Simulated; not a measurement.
**The cluster MgBr2− (doublet): one molecule under many settings**

How do the results and run time of the cluster MgBr2− (doublet) respond when the settings are drawn wide?

Program: an electronic-structure code, Gaussian basis. Level of theory: the settings change from run to run. These are calculated values, not measurements.

1 further run of the same task is left out (set aside as unsound or not needed). Runs told in other sessions of the task aren't counted.

## Step 1: The molecule

The geometry comes from an earlier relaxation with r2SCAN-D4 in a triple-zeta def2 set; it is a stationary point.

3 atoms, charge -1, spin multiplicity 2.

Atoms are counted from 1 here; the program's logs count them from 0.

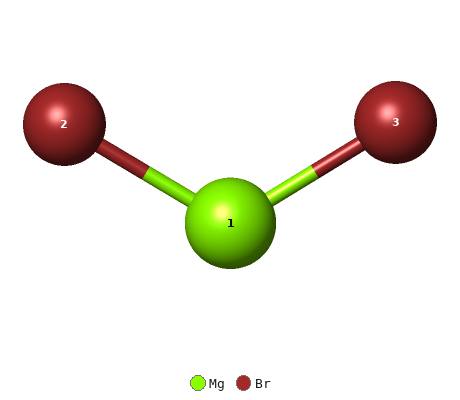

The geometry (magnesium green, bromine red); atoms are numbered from 1 in the order of the file.

As a file:

```
Mg   -0.26272   -0.81351   -0.02766
Br   -1.88919    1.06228   -0.07593
Br    2.15191   -0.24877    0.10359
```

## Step 2: PBE/aug-pcseg-2

Set apart from the defaults: charge 0, multiplicity 1, D3(BJ) with three-body dispersion.

Contents of in.yaml:

```yaml
crystal:
  periodic: [false, false, false]
  atoms:
    - {symbol: Mg, position_ang: [-0.262718, -0.813515, -0.027664]}
    - {symbol: Br, position_ang: [-1.889190, 1.062280, -0.075926]}
    - {symbol: Br, position_ang: [2.151907, -0.248775, 0.103590]}
basis:
  gaussian: {orbitals: aug-pcseg-2}
hamiltonian: {xc: {name: PBE}, dispersion: d3bjatm}
output: {forces: true}
```

Run with:

```sh
> dft run in.yaml --threads 4 --pin off --events-out ev --progress --plain --max-ram 3916MiB
```

Output:

```text
Functional definition: PBE
  name "PBE"
  cite "Perdew, Burke & Ernzerhof, Phys. Rev. Lett. 77, 3865 (1996) doi:10.1103/PhysRevLett.77.3865"
  parent pbe
  parameter kappa = 0.804
  parameter beta = 0.06672455060314922
  exchange = pbe_x(kappa = kappa, mu = beta*pi^2/3)
  correlation = pbe_c(beta = beta)
1118 factors; their error is unknown
mean field evaluation 1: about -145517.1373 eV, gradient 2.2e1 eV
mean field evaluation 2: about -145508.2466 eV, gradient 5.5e1 eV
mean field evaluation 4: about -145519.1967 eV, gradient 2.0e0 eV
mean field evaluation 8: about -145519.2085 eV, gradient 3.3e-2 eV
mean field evaluation 16: about -145519.1458 eV, gradient 1.2e-5 eV
mean field -145519.14584589 eV, -5347.7299734166 hartree, gradient 1.2e-5 eV, S^2 0.000000; 0 other end points of the search recorded, 0 dependent functions left out
the calculation of the forces begins
reference -145519.14590566 eV, -5347.7299756134 hartree; 41, 41 occupied and 105, 105 virtual orbitals, 1118 factors
Total energy: -145519.21853303 eV, -5347.7326446198 hartree
Atom 0 at    -0.262718    -0.813515    -0.027664 Å, force     0.535134     1.656447     0.056338 eV/Å
Atom 1 at    -1.889190     1.062280    -0.075926 Å, force     0.366135    -1.033756    -0.000017 eV/Å
Atom 2 at     2.151907    -0.248775     0.103590 Å, force    -0.901268    -0.622690    -0.056321 eV/Å
Dipole moment:    -0.328353    -1.016698    -0.034574 e Å
```

Run time: 1.7 s. Hardware: 4 threads of Arm Neoverse V1, shared host.

Largest force 1.742 eV/Å, dipole 5.13 D.

## Step 3: LC-wPBE/cc-pVDZ

This run has charge 0, multiplicity 1, atoms shaken by 0.15 Å, high accuracy.

Contents of in.yaml:

```yaml
crystal:
  periodic: [false, false, false]
  atoms:
    - {symbol: Mg, position_ang: [-0.343754, -0.778998, -0.112134]}
    - {symbol: Br, position_ang: [-2.115436, 0.908452, -0.032276]}
    - {symbol: Br, position_ang: [2.313575, -0.257837, 0.202720]}
basis:
  gaussian: {orbitals: cc-pVDZ}
hamiltonian: {xc: {name: LC-wPBE}}
accuracy: high
scf: {omitted_lower_state_checks: [starts]}
```

Same command.

Output (excerpt; [...] marks lines left out):

```text
Functional definition: LC-wPBE
  name "LC-wPBE"
  cite "Vydrov & Scuseria, J. Chem. Phys. 125, 234109 (2006) doi:10.1063/1.2409292"
  cite "Heyd & Scuseria, J. Chem. Phys. 120, 7274 (2004) doi:10.1063/1.1668634"
  cite "Ernzerhof & Perdew, J. Chem. Phys. 109, 3313 (1998) doi:10.1063/1.476928"
  cite "Perdew, Burke & Ernzerhof, Phys. Rev. Lett. 77, 3865 (1996) doi:10.1103/PhysRevLett.77.3865"
  parent pbe
[...]
1384 factors; integrals over basis functions are off by at most 4.6e-9 eV
403 factors; integrals over basis functions are off by at most 1.6e-9 eV
[...]
mean field -145517.24103108 eV, -5347.6599727636 hartree, gradient 3.1e-8 eV, S^2 0.000000; 0 other end points of the search recorded, 0 dependent functions left out
reference -145517.24103108 eV, -5347.6599727636 hartree; 41, 41 occupied and 31, 31 virtual orbitals, 1384 factors
Total energy: -145517.24103108 eV, -5347.6599727636 hartree
Checks for a lower state left out: starts
```

It took 2.4 s on 4 threads of Arm Neoverse V1, shared host.

## Step 4: r2SCANh/cc-pVTZ

Contents of in.yaml:

```yaml
crystal:
  periodic: [false, false, false]
  atoms:
    - {symbol: Mg, position_ang: [-0.262718, -0.813515, -0.027664]}
    - {symbol: Br, position_ang: [-1.889190, 1.062280, -0.075926]}
    - {symbol: Br, position_ang: [2.151907, -0.248775, 0.103590]}
basis:
  gaussian: {orbitals: cc-pVTZ}
total_charge: -1
magnetization: {spin_polarized: true, initial_magnetization: 1}
hamiltonian: {xc: {name: r2SCANh}}
scf: {omitted_lower_state_checks: [starts]}
output: {forces: true}
```

Launched as before.

Output (excerpt; [...] marks lines left out):

```text
Functional definition: r2SCANh
  name "r2SCANh"
  cite "Bursch, Neugebauer, Ehlert & Grimme, J. Chem. Phys. 156, 134105 (2022) doi:10.1063/5.0086040"
  cite "Furness, Kaplan, Ning, Perdew & Sun, J. Phys. Chem. Lett. 11, 8208 (2020) doi:10.1021/acs.jpclett.0c02405"
  cite "Furness, Kaplan, Ning, Perdew & Sun, J. Phys. Chem. Lett. 11, 9248 (2020) doi:10.1021/acs.jpclett.0c03077"
  parent r2scan
[...]
762 factors; integrals over basis functions are off by at most 6.3e-4 eV
[...]
mean field -145543.72734960 eV, -5348.6333270162 hartree, gradient 6.6e-5 eV, S^2 0.751247; 0 other end points of the search recorded, 0 dependent functions left out
[...]
reference -145543.72737031 eV, -5348.6333277772 hartree; 42, 41 occupied and 78, 79 virtual orbitals, 762 factors
Total energy: -145543.72737031 eV, -5348.6333277772 hartree
Atom 0 at    -0.262718    -0.813515    -0.027664 Å, force     0.005952     0.017761     0.000615 eV/Å
Atom 1 at    -1.889190     1.062280    -0.075926 Å, force     0.008930    -0.012678     0.000223 eV/Å
Atom 2 at     2.151907    -0.248775     0.103590 Å, force    -0.014882    -0.005083    -0.000837 eV/Å
Dipole moment:     0.080626     0.249786     0.008492 e Å
Checks for a lower state left out: starts
```

Wall time 7 s (4 threads of Arm Neoverse V1, shared host).

Largest force 0.019 eV/Å, ⟨S²⟩ 0.751.

## Step 5: r2SCAN50/aug-pcseg-2

Set apart from the defaults: restricted open-shell orbitals, atoms shaken by 0.08 Å, relativity set to none.

Contents of in.yaml:

```yaml
crystal:
  periodic: [false, false, false]
  atoms:
    - {symbol: Mg, position_ang: [-0.311765, -0.711252, -0.072678]}
    - {symbol: Br, position_ang: [-1.955153, 1.063262, 0.033206]}
    - {symbol: Br, position_ang: [2.144517, -0.369370, 0.138586]}
basis:
  gaussian: {orbitals: aug-pcseg-2}
total_charge: -1
magnetization: {spin_polarized: false, initial_magnetization: 1}
hamiltonian: {xc: {name: r2SCAN50}, pseudopotentials: {relativity: none}}
scf: {omitted_lower_state_checks: [starts]}
```

The command is unchanged.

Output (excerpt; [...] marks lines left out):

```text
Functional definition: r2SCAN50
  name "r2SCAN50"
  cite "Bursch, Neugebauer, Ehlert & Grimme, J. Chem. Phys. 156, 134105 (2022) doi:10.1063/5.0086040"
  cite "Furness, Kaplan, Ning, Perdew & Sun, J. Phys. Chem. Lett. 11, 8208 (2020) doi:10.1021/acs.jpclett.0c02405"
  cite "Furness, Kaplan, Ning, Perdew & Sun, J. Phys. Chem. Lett. 11, 9248 (2020) doi:10.1021/acs.jpclett.0c03077"
  parent r2scan
[...]
999 factors; integrals over basis functions are off by at most 1.1e-3 eV
[...]
mean field -145542.65339126 eV, -5348.5938597751 hartree, gradient 3.8e-5 eV, S^2 0.750000; 0 other end points of the search recorded, 0 dependent functions left out
reference -145542.65342276 eV, -5348.5938609328 hartree; 42, 41 occupied and 104, 105 virtual orbitals, 999 factors
Total energy: -145542.65342276 eV, -5348.5938609328 hartree
Checks for a lower state left out: starts
```

Run time: 8.5 s. Hardware: 4 threads of Arm Neoverse V1, shared host.

## Step 6: All runs side by side

```csv
level,charge,multiplicity,geometry,functions,energy (eV),time
PBE/aug-pcseg-2,0,1,relaxed,146,-145519.219,1.7 s
LC-wPBE/cc-pVDZ,0,1,shaken,72,-145517.241,2.4 s
r2SCANh/cc-pVTZ,-1,2,relaxed,120,-145543.727,7 s
r2SCAN50/aug-pcseg-2,-1,2,shaken,146,-145542.653,8.5 s
```

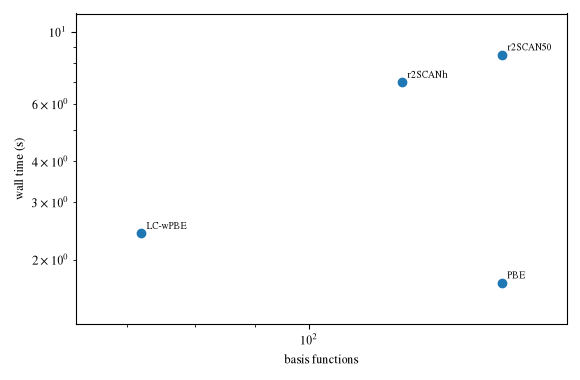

Wall time against the number of basis functions (shared host).

## Step 7: Outcome

```
quantity                        value
    runs                            4
quickest       PBE/aug-pcseg-2, 1.7 s
 slowest  r2SCAN50/aug-pcseg-2, 8.5 s
```

**Reading.** The runs differ in state or geometry as well as level, so their energies can't be set against each other. r2SCAN50/aug-pcseg-2 took 5 times as long as PBE/aug-pcseg-2. The jobs differ in tasks and options as well as level. At the r2SCAN-D4/def2-TZVPD geometry and in the same state, the sound runs without point charges leave forces up to 0.02 eV/Å (r2SCANh/cc-pVTZ).
